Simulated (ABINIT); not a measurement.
## A GW chain in ABINIT: MgF2 (Sellaite)

How does a plane-wave GW calculation on MgF2 (Sellaite) run from the first input to the gap?

Calculated with ABINIT 10.8.3; PBE and many-body steps on it, plane waves.

### Step 1. The starting structure

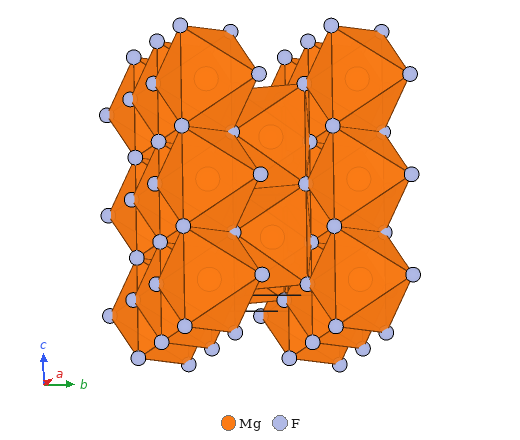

The starting structure, seen slightly off an axis (magnesium orange, fluorine light blue). 2×1×2 cells are drawn. Some periodic images of atoms are drawn too.

The cell and positions come from the Crystallography Open Database and are kept as given unless a step says otherwise.

### Step 2. Ground state

This step: ABINIT 10.8.3; DFT, PBE, plane waves, norm-conserving pseudopotentials.

The ground-state density comes first.

The input, run.abi:

```
acell 3*1.0 Angstrom
rprim 
  4.625000000000 0.000000000000 0.000000000000
  0.000000000000 4.625000000000 0.000000000000
  0.000000000000 0.000000000000 3.052000000000
ntypat 2
znucl 12 9
natom 6
typat 1 1 2 2 2 2
xred 
  0.000000000000 0.000000000000 0.000000000000
  0.500000000000 0.500000000000 0.500000000000
  0.303000000000 0.303000000000 0.000000000000
  0.197000000000 0.803000000000 0.500000000000
  0.697000000000 0.697000000000 0.000000000000
  0.803000000000 0.197000000000 0.500000000000
pp_dirpath "pseudos"
pseudos "Mg.upf, F.upf"
ecut 38
ngkpt 4 4 6
nshiftk 1
shiftk 0 0 0
kptopt 1
chksymbreak 0
nband 31
occopt 1
tolvrs 1e-10
nstep 60
prtwf 0
optforces 0
optstress 0
indata_prefix "in"
outdata_prefix "out"
tmpdata_prefix "tmp"
```

Started as:

```bash
OMP_NUM_THREADS=1 mpirun -n 4 abinit run.abi > log
```

Numbers of over 12 decimals in the logs are rounded to 6 here.

Output:

```text
.Version 10.8.3 of ABINIT. v10.8.2 released Aug 2026.

 Symmetries : space group P4_2/m n m (#136); Bravais tP (primitive tetrag.)
================================================================================
 Values of the parameters that define the memory need of the present run
     intxc =       0    ionmov =       0      iscf =       7    lmnmax =       5
     lnmax =       5     mgfft =      50  mpssoang =       3    mqgrid =    3001
     natom =       6  nloc_mem =       1    nspden =       1   nspinor =       1
    nsppol =       1      nsym =      16    n1xccc =    2501    ntypat =       2
    occopt =       1   xclevel =       2
-    mband =          31        mffmem =           1         mkmem =           6
       mpw =        4972          nfft =       90000          nkpt =          24
================================================================================
  Rough estimation (10% accuracy) of disk space for files :
================================================================================

--------------------------------------------------------------------------------
------------- Echo of variables that govern the present computation ------------
--------------------------------------------------------------------------------
 -outvars: echo values of preprocessed input variables --------
            acell      1.8897261259E+00  1.8897261259E+00  1.8897261259E+00 Bohr

      chksymbreak           0
             ecut      3.80000000E+01 Hartree
-          fftalg         312

              ixc     -101130
              kpt      0.00000000E+00  0.00000000E+00  0.00000000E+00
                       2.50000000E-01  0.00000000E+00  0.00000000E+00
                       5.00000000E-01  0.00000000E+00  0.00000000E+00
                       2.50000000E-01  2.50000000E-01  0.00000000E+00
                       5.00000000E-01  2.50000000E-01  0.00000000E+00
                       5.00000000E-01  5.00000000E-01  0.00000000E+00
                       0.00000000E+00  0.00000000E+00  1.66666667E-01
                       2.50000000E-01  0.00000000E+00  1.66666667E-01
                       5.00000000E-01  0.00000000E+00  1.66666667E-01
   [... 13 further rows ...]
                       5.00000000E-01  2.50000000E-01  5.00000000E-01
                       5.00000000E-01  5.00000000E-01  5.00000000E-01
         kptrlatt        4    0    0      0    4    0      0    0    6
          kptrlen      3.46046648E+01
P           mkmem           6
            natom           6
            nband          31
            ngfft          50      50      36
             nkpt          24
            nstep          60
             nsym          16
           ntypat           2
              occ      2.000000  2.000000  2.000000  2.000000  2.000000  2.000000
                       2.000000  2.000000  2.000000  2.000000  2.000000  2.000000
                       2.000000  2.000000  2.000000  2.000000  2.000000  2.000000
                       2.000000  2.000000  2.000000  2.000000  2.000000  2.000000
                       0.000000  0.000000  0.000000  0.000000  0.000000  0.000000
                       0.000000
        optforces           0
        optstress           0
            prtwf           0
            rprim      4.6250000000E+00  0.0000000000E+00  0.0000000000E+00
[...]
spgroup         136

           tolvrs      1.00000000E-10

             xred      0.0000000000E+00  0.0000000000E+00  0.0000000000E+00
[...]
znucl       12.00000    9.00000

================================================================================

 chkinp: Checking input parameters for consistency.

================================================================================
== DATASET  1 ==================================================================
-   mpi_nproc: 4, omp_nthreads: 1 (-1 if OMP is not activated)

--- !DatasetInfo
iteration_state: {dtset: 1, }
dimensions: {natom: 6, nkpt: 24, mband: 31, nsppol: 1, nspinor: 1, nspden: 1, mpw: 4972, }
cutoff_energies: {ecut:  38.0, pawecutdg:  -1.0, }
electrons: {nelect:   4.80000000E+01, charge:   0.00000000E+00, occopt:   1.00000000E+00, tsmear:   1.00000000E-02, }

 Real(R)+Recip(G) space primitive vectors, cartesian coordinates (Bohr,Bohr^-1):
 R(1)=  8.7399833  0.0000000  0.0000000  G(1)=  0.1144167  0.0000000  0.0000000
 R(2)=  0.0000000  8.7399833  0.0000000  G(2)=  0.0000000  0.1144167  0.0000000
 R(3)=  0.0000000  0.0000000  5.7674441  G(3)=  0.0000000  0.0000000  0.1733870
 Unit cell volume ucvol=  4.4055954E+02 bohr^3
 Angles (23,13,12)=  9.00000000E+01  9.00000000E+01  9.00000000E+01 degrees

 getcut: wavevector=  0.0000  0.0000  0.0000  ngfft=  50  50  36
         ecut(hartree)=     38.000   => boxcut(ratio)=   2.06159

--- Pseudopotential description ------------------------------------------------
- Mg Generated using ONCVPSP code by D. R. Hamann
- 12.00000  10.00000  171031                  znucl, zion, pspdat
12 -101130 1 -1 1510                          pspcod,pspxc,lmax,lloc,mmax
     nproj     2     2     0
  pspatm : epsatm=    9.22893308
         --- l  ekb(1:nproj) -->
[...]
pspatm: atomic psp has been read  and splines computed

- F Generated using ONCVPSP code by D. R. Hamann
-  9.00000   7.00000  171031                  znucl, zion, pspdat
12 -101130 2 -1 832                           pspcod,pspxc,lmax,lloc,mmax
     nproj     2     2     1
  pspatm : epsatm=    4.87625608
         --- l  ekb(1:nproj) -->
[...]
2   -2.441503
 pspatm: atomic psp has been read  and splines computed

   1.82221874E+03                                ecore*ucvol(ha*bohr**3)
--------------------------------------------------------------------------------

_setup2: Arith. and geom. avg. npw (full set) are    4929.677    4929.657

================================================================================

--- !BeginCycle
iteration_state: {dtset: 1, }
solver: {iscf: 7, nstep: 60, nline: 4, wfoptalg: 0, }
tolerances: {tolvrs: 1.00E-10, }

     iter   Etot(hartree)      deltaE(h)  residm     vres2
 ETOT  1  -217.60160532008    -2.176E+02 1.137E-01 4.162E+02
 ETOT  2  -217.70383413591    -1.022E-01 1.231E-02 3.175E+02
 ETOT  3  -217.84570715021    -1.419E-01 9.310E-03 5.430E+00
 ETOT  4  -217.84778718078    -2.080E-03 8.908E-04 5.796E-02
 ETOT  5  -217.84779632424    -9.143E-06 4.975E-04 6.472E-03
 ETOT  6  -217.84779712932    -8.051E-07 8.009E-04 2.284E-04
 ETOT  7  -217.84779715915    -2.983E-08 2.271E-04 1.622E-05
 ETOT  8  -217.84779716270    -3.550E-09 3.112E-04 4.313E-07
 ETOT  9  -217.84779716271    -8.185E-12 7.034E-05 2.722E-09
 ETOT 10  -217.84779716271    -4.604E-12 8.884E-05 1.912E-10
 ETOT 11  -217.84779716272    -1.131E-11 1.872E-05 3.868E-12

 At SCF step   11       vres2   =  3.87E-12 < tolvrs=  1.00E-10 =>converged.

--- !ResultsGS
iteration_state: {dtset: 1, }
comment   : Summary of ground state results
lattice_vectors:
- [  8.7399833,   0.0000000,   0.0000000, ]
- [  0.0000000,   8.7399833,   0.0000000, ]
- [  0.0000000,   0.0000000,   5.7674441, ]
lattice_lengths: [   8.73998,    8.73998,    5.76744, ]
lattice_angles: [ 90.000,  90.000,  90.000, ] # degrees, (23, 13, 12)
lattice_volume:   4.4055954E+02
convergence: {deltae: -1.131E-11, res2:  3.868E-12, residm:  1.872E-05, diffor:  0.000E+00, }
etotal    :  -2.17847797E+02
entropy   :   0.00000000E+00
fermie    :   2.49386953E-03
cartesian_stress_tensor: null
pressure_GPa: null
xred      :
- [  0.0000E+00,   0.0000E+00,   0.0000E+00, Mg]
- [  5.0000E-01,   5.0000E-01,   5.0000E-01, Mg]
- [  3.0300E-01,   3.0300E-01,   0.0000E+00,  F]
- [  1.9700E-01,   8.0300E-01,   5.0000E-01,  F]
- [  6.9700E-01,   6.9700E-01,   0.0000E+00,  F]
- [  8.0300E-01,   1.9700E-01,   5.0000E-01,  F]
cartesian_forces: null
force_length_stats: {min: null, max: null, mean: null, }

 Integrated electronic density in atomic spheres:
 ------------------------------------------------
 Atom  Sphere_radius  Integrated_density
[...]
================================================================================

 ----iterations are completed or convergence reached----

 Mean square residual over all n,k,spin=   52.885E-09; max=  18.720E-06
 reduced coordinates (array xred) for    6 atoms
[...]
0.500000000000      0.500000000000      0.500000000000
       0.303000000000      0.303000000000      0.000000000000
       0.197000000000      0.803000000000      0.500000000000
       0.697000000000      0.697000000000      0.000000000000
       0.803000000000      0.197000000000      0.500000000000
 rms dE/dt=  0.0000E+00; max dE/dt=  0.0000E+00; dE/dt below (all hartree)
    1       0.000000000000      0.000000000000      0.000000000000
    2       0.000000000000      0.000000000000      0.000000000000
    3       0.000000000000      0.000000000000      0.000000000000
    4       0.000000000000      0.000000000000      0.000000000000
    5       0.000000000000      0.000000000000      0.000000000000
    6       0.000000000000      0.000000000000      0.000000000000

 cartesian coordinates (angstrom) at end:
    1      0.000000     0.000000     0.000000
    2      2.312500     2.312500     1.526000
    3      1.401375     1.401375     0.000000
    4      0.911125     3.713875     1.526000
    5      3.223625     3.223625     0.000000
    6      3.713875     0.911125     1.526000
 length scales=  1.889726125908  1.889726125908  1.889726125908 bohr
              =  1.000000000000  1.000000000000  1.000000000000 angstroms
 prteigrs : about to open file out_EIG
 Fermi (or HOMO) energy (hartree) =   0.00249   Average Vxc (hartree)=  -0.36469
 Eigenvalues (hartree) for nkpt=  24  k points:
 kpt#   1, nband= 31, wtk=  0.01042, kpt=  0.0000  0.0000  0.0000 (reduced coord)
  -2.60284   -2.60280   -1.38260   -1.38260   -1.38153   -1.38153   -1.38141   -1.38130
  -0.75687   -0.72649   -0.72649   -0.72411   -0.14666   -0.08852   -0.07403   -0.07403
  -0.06725   -0.06618   -0.04252   -0.04252   -0.02461   -0.00954   -0.00954    0.00249
   0.26531    0.45470    0.45470    0.51035    0.53508    0.58463    0.59402
 prteigrs : prtvol=0 or 1, do not print more k-points.

--- !EnergyTerms
iteration_state     : {dtset: 1, }
comment             : Components of total free energy in Hartree
kinetic             :  1.33332188904278E+02
hartree             :  7.02615906876554E+01
xc                  : -3.83111410593228E+01
Ewald energy        : -1.24931702858674E+02
psp_core            :  4.13614641667689E+00
local_psp           : -2.15603532179920E+02
non_local_psp       : -4.67313470734192E+01
total_energy        : -2.17847797162725E+02
total_energy_eV     : -5.92794055143103E+03
band_energy         : -3.42784362080354E+01

== END DATASET(S) ==============================================================
================================================================================

 -outvars: echo values of variables after computation  --------
           etotal     -2.1784779716E+02
            nband          31
             nkpt          24
          spgroup         136
 [... the other variables as echoed above ...]

 Calculation completed.
```

Run time: 41 s. Hardware: 4 MPI ranks of Arm Neoverse V1, shared host; peak memory 0.35 GiB; 2.7 min of CPU time.

Numbers from this step:

| Quantity | Value |
| --- | --- |
| total energy | -5927.9406 eV |
| gap | 7.152 eV |
| k of the valence top | 0, 0, 0 |
| k of the conduction bottom | 0, 0, 0 |
| least direct gap | 7.152 eV |

The gap is direct, at Γ.

(Part 1 of 3 ends here.)

[Paths, hosts, dates, memory and timing lines, banners, echoed tables and standing remarks are left out of the program output.]

[Logs are printed without paths, hosts, clocks, repeated set-up lines and the standing remarks that a program may print on its own settings, such as how far it seeks lower states.]

[Runs of the session that timed out or met a known fault of the program may be left out.]

[Hosts, paths, dates, database ids (printed as entryN), source tags and the programs' standing remarks are cut or masked in the printed files.]

[G0W0 gaps are taken among the corrected bands and points alone; a level outside them can change the order at an edge.]

[Where the unnamed code stands beside ABINIT at settings called matched, ABINIT's density can come from a denser mesh and the files from another edition; pairs whose starting gaps differed by over 0.03 eV were left out, so agreement reads better than it is.]
